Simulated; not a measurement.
# The hydrogen interstitial H_i (antibonding, by C) in SiC (P6_3mc) at charge −1

Aim: the structure, spin and electronic states of H_i (antibonding, by C) in SiC (P6_3mc) with charge −1. The model is a cell of 108 host atoms with 1 H put in.

Method: plane-wave PAW DFT, r2SCAN; relaxation and single points of a defect supercell at fixed charge in a uniform background.

## Step 1: Set-up

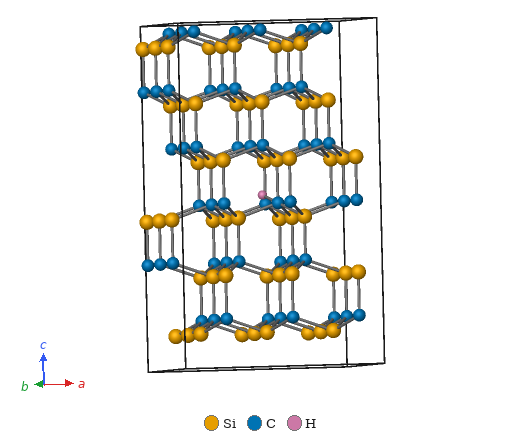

The starting structure, seen slightly off an axis (silicon orange, carbon blue, hydrogen pink).

The cell holds 109 atoms: 54 Si, 54 C and 1 H. Its edges and angles: a = 9.375 Å, b = 9.375 Å, c = 15.334 Å, α = 90.0°, β = 90.0°, γ = 120.0°. It derives from SiC (space group P6_3mc). Nearest the centre at fractional (0.491, 0.509, 0.566): H109 at 0.00 Å, C59 at 1.12 Å, Si51 at 1.87 Å, Si101 at 1.87 Å, Si53 at 1.87 Å, C57 at 2.30 Å, C71 at 2.31 Å, C23 at 2.31 Å. The cell carries charge −1.

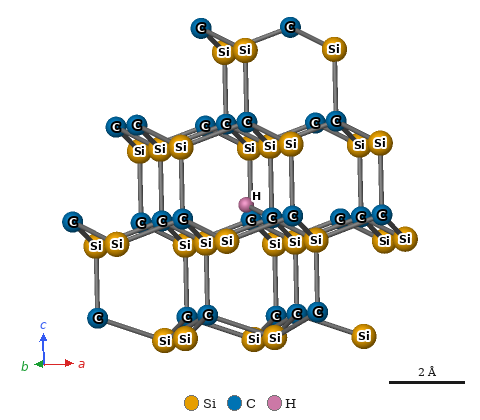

The atoms within 5 Å of the centre.

The host's dielectric constants go in as inputs: (7.09, 7.09, 7.35) for the electrons alone, (10.43, 10.43, 10.95) with the ions, computed on the host (DFPT, PBEsol, on the r2SCAN cell), and a cell off the functional's own equilibrium shifts the ionic part.

The relaxed host is scaled by +1.5 % along all axes; the dielectric constants are those of the unstrained host.

The cell's shortest repeat is 9.4 Å.

The run is spin-polarised, with the moment locked to 2 μB.

## Step 2: Geometry, r2SCAN

Each atom starts 0.05 Å or so off its site in a random direction: a symmetric start keeps its symmetry, and would miss off-centre moves and Jahn–Teller distortions. Forces are taken at one point at (¼, ¼, ¼). The cell holds 1 electron more than the neutral one, with a uniform background that keeps it neutral on the whole. The moment is locked at 2 μB to get this spin state; other moments, where tried, are runs of their own.

File qm1_M2.relax/input.yaml:

```yaml
crystal:
  lattice:
    - [9.37453485, 0.0, 0.0]
    - [-4.68726743, 8.11858533, 0.0]
    - [0.0, 0.0, 15.33448237]
  atoms:
    - { symbol: Si, position: [0.11111111, 0.22222222, 0.8329854] }
    - { symbol: Si, position: [0.22222222, 0.11111111, 0.3329854] }
    - { symbol: Si, position: [0.22222222, 0.11111111, 0.66650102] }
[... 1 atom line left out ...]
    - { symbol: Si, position: [0.0, 0.0, 0.49972248] }
[... 3 atom lines left out ...]
    - { symbol: C, position: [0.11111111, 0.22222222, 0.70799668] }
[... 1 atom line left out ...]
    - { symbol: C, position: [0.22222222, 0.11111111, 0.54152848] }
[... 2 atom lines left out ...]
    - { symbol: Si, position: [0.22222222, 0.44444444, 0.3329854] }
    - { symbol: Si, position: [0.22222222, 0.44444444, 0.66650102] }
[... 1 atom line left out ...]
    - { symbol: Si, position: [0.0, 0.33333333, 0.49972248] }
[... 3 atom lines left out ...]
    - { symbol: C, position: [0.11111111, 0.55555556, 0.70799668] }
[... 1 atom line left out ...]
    - { symbol: C, position: [0.22222222, 0.44444444, 0.54152848] }
[... 3 atom lines left out ...]
    - { symbol: Si, position: [0.22222222, 0.77777778, 0.66650102] }
[... 1 atom line left out ...]
    - { symbol: Si, position: [0.0, 0.66666667, 0.49972248] }
[... 5 atom lines left out ...]
    - { symbol: C, position: [0.22222222, 0.77777778, 0.54152848] }
[... 1 atom line left out ...]
    - { symbol: Si, position: [0.44444444, 0.22222222, 0.8329854] }
[... 1 atom line left out ...]
    - { symbol: Si, position: [0.55555556, 0.11111111, 0.66650102] }
[... 1 atom line left out ...]
    - { symbol: Si, position: [0.33333333, 0.0, 0.49972248] }
[... 3 atom lines left out ...]
    - { symbol: C, position: [0.44444444, 0.22222222, 0.70799668] }
[... 1 atom line left out ...]
    - { symbol: C, position: [0.55555556, 0.11111111, 0.54152848] }
[... 1 atom line left out ...]
    - { symbol: Si, position: [0.44444444, 0.55555556, 0.8329854] }
    - { symbol: Si, position: [0.55555556, 0.44444444, 0.3329854] }
    - { symbol: Si, position: [0.55555556, 0.44444444, 0.66650102] }
[... 1 atom line left out ...]
    - { symbol: Si, position: [0.33333333, 0.33333333, 0.49972248] }
[... 2 atom lines left out ...]
    - { symbol: C, position: [0.33333333, 0.33333333, 0.37436694] }
    - { symbol: C, position: [0.44444444, 0.55555556, 0.70799668] }
[... 1 atom line left out ...]
    - { symbol: C, position: [0.55555556, 0.44444444, 0.54152848] }
[... 2 atom lines left out ...]
    - { symbol: Si, position: [0.55555556, 0.77777778, 0.3329854] }
    - { symbol: Si, position: [0.55555556, 0.77777778, 0.66650102] }
[... 1 atom line left out ...]
    - { symbol: Si, position: [0.33333333, 0.66666667, 0.49972248] }
[... 2 atom lines left out ...]
    - { symbol: C, position: [0.33333333, 0.66666667, 0.37436694] }
    - { symbol: C, position: [0.44444444, 0.88888889, 0.70799668] }
[... 1 atom line left out ...]
    - { symbol: C, position: [0.55555556, 0.77777778, 0.54152848] }
[... 5 atom lines left out ...]
    - { symbol: Si, position: [0.66666667, 0.0, 0.49972248] }
[... 7 atom lines left out ...]
    - { symbol: Si, position: [0.77777778, 0.55555556, 0.8329854] }
[... 1 atom line left out ...]
    - { symbol: Si, position: [0.88888889, 0.44444444, 0.66650102] }
[... 1 atom line left out ...]
    - { symbol: Si, position: [0.66666667, 0.33333333, 0.49972248] }
[... 2 atom lines left out ...]
    - { symbol: C, position: [0.66666667, 0.33333333, 0.37436694] }
    - { symbol: C, position: [0.77777778, 0.55555556, 0.70799668] }
[... 1 atom line left out ...]
    - { symbol: C, position: [0.88888889, 0.44444444, 0.54152848] }
[... 2 atom lines left out ...]
    - { symbol: Si, position: [0.88888889, 0.77777778, 0.3329854] }
    - { symbol: Si, position: [0.88888889, 0.77777778, 0.66650102] }
[... 1 atom line left out ...]
    - { symbol: Si, position: [0.66666667, 0.66666667, 0.49972248] }
[... 2 atom lines left out ...]
    - { symbol: C, position: [0.66666667, 0.66666667, 0.37436694] }
    - { symbol: C, position: [0.77777778, 0.88888889, 0.70799668] }
[... 1 atom line left out ...]
    - { symbol: C, position: [0.88888889, 0.77777778, 0.54152848] }
[... 1 atom line left out ...]
    - { symbol: H, position: [0.490717, 0.509283, 0.565909] }
  host:
    repeats: [3, 3, 1]
    atoms:
      - { symbol: Si, position: [0.33333333, 0.66666667, 0.8329854] }
      - { symbol: Si, position: [0.66666667, 0.33333333, 0.3329854] }
      # ... 10 more atoms of the perfect host
total_charge: -1
basis:
  ecutwfc: 500
  xc_grid: 2
hamiltonian:
  xc: r2scan
  pseudopotentials: { kind: paw, paw: { folder: soft_1 } }
kpoints:
  mp_grid: { grid: [1, 1, 1], shift: [0.25, 0.25, 0.25] }
magnetization:
  spin_polarized: true
  initial_magnetization: 2
  spin_locking: { lock_magnetization: hard }
scf:
  occupations: { method: fixed }
  max_iter: 80
output:
  forces: true
  charged_corrections:
    epsilon: [7.09, 7.09, 7.35]
    static_epsilon: [10.43, 10.43, 10.95]
    defect_position: [0.490717, 0.509283, 0.565909]
relax:
  f_tol: 0.02
  max_steps: 80
  random_displacement: { amplitude: 0.05, seed: 6419 }
checkpoint:
  write: "../qm1_M2.relax.run"
  compress: false
  write_wavefunctions: true
  write_every: 100000
```

On the command line:

```bash
> dft run input.yaml --threads 8 --pin off --max-ram 15073MiB --backend cpu --events-out ev --progress --plain --runs-dir out
```

Numbers of over 12 decimals in the logs are rounded to 6 here.

What it wrote:

```text
[... repeated set-up lines and file paths are left out, and long positions are rounded to six places ...]
Warning: This run holds its total moment fixed (magnetization.spin_locking.lock_magnetization: hard) and mixes its density by anderson or broyden (scf.mixing.algorithm, typed or taken by auto). [...]
Engine: dft, aarch64-unknown-linux-gnu
Pseudopotentials: kind: paw
Pseudopotential: Si, paw, valence charge 4, recommended cutoff 500 eV (meta_gga), soft_1/Si.paw
Pseudopotential: C, paw, valence charge 4, recommended cutoff 500 eV (meta_gga), soft_1/C.paw
Pseudopotential: H, paw, valence charge 1, recommended cutoff 500 eV (meta_gga), soft_1/H.paw
Functional definition: r2SCAN
  parameter k0 = 0.174
  parameter k1 = 0.065
  parameter a1 = 4.9479
  exchange = r2scan_x(k0 = k0, k1 = k1, a1 = a1)
  correlation = r2scan_c
Crystal: 109 atoms, lattice volume = 1167.076 Å³
Basis set: ecut = 500 eV, 29623 PW (Γ), exchange–correlation on 144×144×240 points (8 copies of the dense FFT grid, shifted against one another)
Bands: 327, of which v1, the nominal top of the filled ones, is band 217 counted from 1 (216 counted from 0)
Symmetry: 1 space group operations
k-points: 1
Non-local potential: Si, projectors of the file, l = 0: 2, l = 1: 2, l = 2: 1
Non-local potential: C, projectors of the file, l = 0: 2, l = 1: 2, l = 2: 1
Non-local potential: H, projectors of the file, l = 0: 2, l = 1: 1
PAW form: soft (Blöchl's): semilocal exchange-correlation on the pseudo side does not see the compensation charge
PAW frozen core: Si, regenerated for the run's functional (the file was generated under x = pbe(κ = 0.804, μ = 0.219515), c = pbe(β = 0.066725))
PAW frozen core: C, regenerated for the run's functional (the file was generated under x = pbe(κ = 0.804, μ = 0.219515), c = pbe(β = 0.066725))
PAW one-centre angular grid: Si, 302 points (default); XC on 160 Gauss nodes
PAW one-centre angular grid: C, 302 points (default); XC on 219 of its mesh's 2255 points in the sphere
PAW one-centre angular grid: H, 302 points (default); XC on 160 Gauss nodes
Initial density: superposition of atomic densities (chi_scale 0.1, normalization cell)
Starting moments: Σ|m| = 2 μB on 109 of 109 sites
Initial wavefunctions: pseudopotential atomic-orbital guess
Functional: x = r2scan, c = r2scan; τ floored in thin density (d = 2e-4 eV/Å³)
SCF iter   1: F=—  HF=-48198.648510 eV  |F-HF|=—  |Δ(HF+E_count)|=         —  Δρ=6.78e-2 (↑6.68e-2 ↓6.78e-2)  dr2=2.69e2  dr2_τ=6.80e0  dr2_m=7.93e-3  M=2.000 μB ∫|m|=2.000 μB  β_m=1.20  ethr=3.10e-3  ⟨swp⟩=5.0  Hψ=2226  notcnv=0  defer=212
preconditioner: auto → Resta (q_TF=auto, 2.314 Å⁻¹)  ε∞=3.9  [insulator: Δε(μ)=0.220 eV  Ē_g=13.365 eV  n_scr=244 (ndim 8)  ℏωp=22.6 eV  f_vac=0.000  ε∞_Penn≈3.9]
spin=Collinear: Resta preconditioning applied to the charge; magnetization (m = ρ↑ − ρ↓) channel mixes plain (no charge-response kernel on spin).
SCF iter   2: F=—  HF=-48145.854799 eV  |F-HF|=—  |Δ(HF+E_count)|=    5.28e1  Δρ=3.90e-2 (↑3.89e-2 ↓3.90e-2)  dr2=8.59e1  dr2_τ=3.60e-1  dr2_m=1.54e-3  M=2.000 μB ∫|m|=2.068 μB  β_m=1.20  ethr=3.10e-3  ⟨swp⟩=3.0  Hψ=1118  notcnv=0  defer=216  κ⁻¹=1.0e0(r=1)
SCF iter   3: F=—  HF=-48130.508889 eV  |F-HF|=—  |Δ(HF+E_count)|=    1.53e1  Δρ=1.52e-2 (↑1.52e-2 ↓1.52e-2)  dr2=7.49e0  dr2_τ=3.26e-2  dr2_m=1.14e-3  M=2.000 μB ∫|m|=2.129 μB  β_m=1.20  ethr=3.10e-3  ⟨swp⟩=3.0  Hψ=1004  notcnv=0  defer=216  κ⁻¹=6.1e-2(r=2)
SCF iter   4: F=—  HF=-48131.216934 eV  |F-HF|=—  |Δ(HF+E_count)|=   7.08e-1  Δρ=1.01e-2 (↑1.01e-2 ↓1.01e-2)  dr2=2.70e0  dr2_τ=1.40e-2  dr2_m=3.12e-4  M=2.000 μB ∫|m|=2.118 μB  β_m=1.20  ethr=1.73e-3  ⟨swp⟩=2.5  Hψ=940  notcnv=0  defer=216  κ⁻¹=4.3e-3(r=3)
SCF iter   5: F=—  HF=-48131.614451 eV  |F-HF|=—  |Δ(HF+E_count)|=   3.98e-1  Δρ=1.88e-3 (↑1.87e-3 ↓1.88e-3)  dr2=1.17e-1  dr2_τ=9.33e-4  dr2_m=1.32e-3  M=2.000 μB ∫|m|=2.111 μB  β_m=1.20  ethr=6.21e-4  ⟨swp⟩=2.0  Hψ=448  notcnv=0  defer=216  κ⁻¹=1.2e-3(r=4)
SCF iter   6: F=—  HF=-48131.665670 eV  |F-HF|=—  |Δ(HF+E_count)|=   5.12e-2  Δρ=8.14e-4 (↑8.14e-4 ↓8.00e-4)  dr2=4.84e-2  dr2_τ=1.45e-4  dr2_m=1.51e-4  M=2.000 μB ∫|m|=2.106 μB  β_m=1.20  ethr=2.70e-5  ⟨swp⟩=2.0  Hψ=828  notcnv=0  defer=216  κ⁻¹=2.8e-5(r=5)
SCF iter   7: F=—  HF=-48131.668699 eV  |F-HF|=—  |Δ(HF+E_count)|=   3.03e-3  Δρ=5.60e-4 (↑5.60e-4 ↓4.75e-4)  dr2=4.27e-2  dr2_τ=1.04e-4  dr2_m=2.23e-4  M=2.000 μB ∫|m|=2.102 μB  β_m=1.20  ethr=1.12e-5  ⟨swp⟩=3.5  Hψ=670  notcnv=0  defer=216  κ⁻¹=1.7e-5(r=6)
SCF iter   8: F=—  HF=-48131.667739 eV  |F-HF|=—  |Δ(HF+E_count)|=   9.59e-4  Δρ=2.61e-4 (↑2.46e-4 ↓2.61e-4)  dr2=3.11e-3  dr2_τ=1.35e-5  dr2_m=3.29e-5  M=2.000 μB ∫|m|=2.105 μB  β_m=1.20  ethr=9.84e-6  ⟨swp⟩=3.5  Hψ=830  notcnv=0  defer=216  κ⁻¹=1.0e-5(r=7)
SCF iter   9: F=—  HF=-48131.667830 eV  |F-HF|=—  |Δ(HF+E_count)|=   9.03e-5  Δρ=1.30e-4 (↑1.29e-4 ↓1.30e-4)  dr2=6.63e-4  dr2_τ=2.68e-6  dr2_m=8.17e-7  M=2.000 μB ∫|m|=2.105 μB  β_m=1.20  ethr=7.16e-7  ⟨swp⟩=1.5  Hψ=872  notcnv=0  defer=216  κ⁻¹=1.9e-6(r=8)
[...]
relax step  19: F+E_penalty+E_count = -48136.17434450 eV  Δ(F+E_penalty+E_count) = -2.080e-4 eV  max|allowed force component| = 1.224e-2 eV/Å  Δτ_max = 0.0030 Å  (7 SCF iters, accepted)
NSCF: frozen V_eff on 1 k-points
the band table was solved once a step of the walk had ended and its energy, with any forces and stress, was formed, with the checks that follow a solve (3332 applications of the Hamiltonian). They found nothing against the state; [...]
iter 1 solved again at ethr=6.13e-12 eV; its pass at ethr=3.10e-3 eV (dr2=2.66e-8 eV) is discarded
SCF iter   1: F=—  HF=-48136.174345 eV  |F-HF|=—  |Δ(HF+E_count)|=         —  Δρ=6.24e-7 (↑6.24e-7 ↓6.16e-7)  dr2=2.65e-8  dr2_τ=7.56e-11  dr2_m=2.89e-10  M=2.000 μB ∫|m|=2.186 μB  β_m=1.20  ethr=6.13e-12  ⟨swp⟩=1.0  Hψ=1822  notcnv=0
SCF iter   2: F=-48136.174345 eV  HF=-48136.174345 eV  |F-HF|=3.35e-10  |Δ(HF+E_count)|=   1.90e-9  Δρ=4.37e-7 (↑4.36e-7 ↓4.37e-7)  dr2=9.63e-9  dr2_τ=3.78e-11  dr2_m=1.26e-11  M=2.000 μB ∫|m|=2.186 μB  ethr=6.11e-12  ⟨swp⟩=3.0  Hψ=1108  notcnv=0
SCF 20 converged in 2 iterations: F = -48136.174345 eV  dr2 = 9.63e-9
NSCF: frozen V_eff on 1 k-points
the band table was solved once a step of the walk had ended and its energy, with any forces and stress, was formed, with the checks that follow a solve (2108 applications of the Hamiltonian). They found nothing against the state; [...]
SCF converged after 2 iterations
Stability not checked: this state was not tested for a lower state beside it, because the mixer in use, unlike msr1, does not test its closes by its own steps (another_mixer; see scf.mixing.algorithm and scf.lower_state_search)
Magnetization: 2.0000 μB (218.0000 up, 216.0000 down)
Absolute magnetization: 2.1917 μB (∫|ρ↑−ρ↓|, with the PAW one-centre terms)
Spin contamination: 0.0066 ħ² per cell (⟨S²⟩ above its minimum at these occupations)
Per-site moments (μB) at R_I (Å): [(0.002191, 0.785827), (0.00204233, 0.783862), (0.0050304, 0.786313), [... 106 left out ...]
Free energy (F): -48136.174345 eV
Harris-Foulkes:  -48136.174345 eV  (|F-HF|=3.35e-10)
Internal energy: -48136.174345 eV  (E = F + TS)
E sigma→0 (E₀):  -48136.174345 eV
Fermi energy:    11.486996 (↑ 11.617321, ↓ 8.554849) eV
--- Per-component energies (eV) ---
  E_band       = 1184.609715
  E_kinetic    = 7124.349643
  E_local      = -5313.378403  (includes V_loc(G=0)·N_el)
  E_nonlocal   = 2361.047183
  E_hartree    = 1774.172842
  E_xc         = -5457.211977
  E_vxc        = -6335.693858  (∫ρ·V_xc dr)
  E_paw        = -33466.145974  (= ΣΔE_a)
  E_vpaw       = -496.241293  (= ΣTr[D̂ρ^β])
  E_aug_tail   = 0.000747  (compensation charges beyond the density's cutoff)
  E_vtau       = 296.180051  (kinetic-family band-sum trace: ∫τ·v_τ [+ j·A + Jᵃ·Aᵃ] dr)
  E_ewald      = -15153.543227
  E_core_change = -5.465177  (= ΣΔE_core)
  E_smearing   = -0.000000  (= −TS)
  E_closure    = 0.000000  (closes the sum)
  E_deformation_potential = -17.317986  (in the stress; not in F)
  Σ components = -48136.174345   (vs F -48136.174345, Δ=0.00e0)
--- Forces (eV/Å), atoms counted from 1 ---
  atom   1  Si    -0.00070374    -0.00027438    -0.00313269
  atom   2  Si     0.00099397    -0.00040415    -0.00000697
  [... 12 atoms left out ...]
  atom  15  Si    -0.00202252    -0.00134530    -0.00035130
  [... 7 atoms left out ...]
  atom  23  C      0.00177307    -0.00179343    -0.00074800
  [... 27 atoms left out ...]
  atom  51  Si     0.00078118     0.00550486    -0.01264576
  [... 1 atom left out ...]
  atom  53  Si     0.00054577     0.00049870    -0.00159755
  [... 3 atoms left out ...]
  atom  57  C      0.00097585    -0.00055600     0.00493085
  [... 1 atom left out ...]
  atom  59  C      0.00159920     0.00289784    -0.00889423
  [... 3 atoms left out ...]
  atom  63  Si     0.00232433     0.00195026    -0.00245805
  [... 7 atoms left out ...]
  atom  71  C     -0.00169999    -0.00174667    -0.00301605
  [... 29 atoms left out ...]
  atom 101  Si     0.00037244     0.00065602     0.00006965
  [... 7 atoms left out ...]
  atom 109  H     -0.00213361    -0.00529892     0.00921458
  max |Σ_I F_I| component: 4.54e-2 eV/Å
--- Charged-cell corrections in eV (Makov–Payne, q = -1.000 e, ε = [10.430, 10.430, 10.950]) ---
  F (periodic)     = -48136.174345  (uncorrected; the corrections below are reported, never added to it)
  E_corr1          = +0.164062  (monopole, q²α_M/2ε̄L, of the cell on which ε is isotropic)
  F Makov-Payne    = -48136.010283  (F + E_corr1; no measured alignment; for a localised charge, not one spread in a band: unchecked)
  no potential alignment in this run, which stands beside a crystal: run the host's input off dft write-host-input, and read the two finished runs by dft place-levels (neither reads a slab, a wire or a sheet, whose cell leaves a vacuum)
--- Band table (eV) ---
  k-point 0 ↑: bands = ["-6.7274", "-6.4545", "-6.2805", "-6.2023", [... 319 left out ...] "17.2613", "17.2931", "17.3074", "17.3494"]
  k-point 0 ↓: bands = ["-6.6844", "-6.4155", "-6.2374", "-6.1802", [... 319 left out ...] "17.2938", "17.3249", "17.3432", "17.3830"]
--- Relaxed structure (19 steps of the walk, 19 accepted, 0 SCFs on fresh bases) ---
  F+E_penalty+E_count = -48136.17434450 eV   max|allowed force component| = 1.224e-2 eV/Å
  atoms:
    - { symbol: Si, position: [0.111490, 0.221597, 0.833206] }
    - { symbol: Si, position: [0.219981, 0.110875, 0.331125] }
    [... 12 atoms left out ...]
    - { symbol: Si, position: [0.221863, 0.444071, 0.666225] }
    [... 7 atoms left out ...]
    - { symbol: C, position: [0.221702, 0.444513, 0.540863] }
    [... 27 atoms left out ...]
    - { symbol: Si, position: [0.555889, 0.444296, 0.709095] }
    [... 1 atom left out ...]
    - { symbol: Si, position: [0.327633, 0.331708, 0.494814] }
    [... 3 atoms left out ...]
    - { symbol: C, position: [0.441494, 0.558692, 0.710504] }
    [... 1 atom left out ...]
    - { symbol: C, position: [0.554249, 0.444955, 0.522812] }
    [... 3 atoms left out ...]
    - { symbol: Si, position: [0.555744, 0.778049, 0.666243] }
    [... 7 atoms left out ...]
    - { symbol: C, position: [0.554763, 0.777565, 0.540872] }
    [... 29 atoms left out ...]
    - { symbol: Si, position: [0.667571, 0.671617, 0.494821] }
    [... 7 atoms left out ...]
    - { symbol: H, position: [0.553185, 0.446426, 0.593834] }
```

The job ended after 10 min (8 threads of Arm Neoverse V2, shared host; peak memory 5.6 GiB).

(Part 1 of 2 ends here.)

[Logs are printed without paths, hosts, clocks, repeated set-up lines and the standing remarks that a program may print on its own settings, such as how far it seeks lower states.]

[Hosts, paths, dates, database ids (printed as entryN), source tags and the programs' standing remarks are cut or masked in the printed files.]

[A defect's name tells the site on which it was built; relaxed atoms can leave that site.]

[For some hosts the program warned that the k-mesh of the response run may be too coarse for force constants and the static dielectric constant; such warnings are not shown here.]
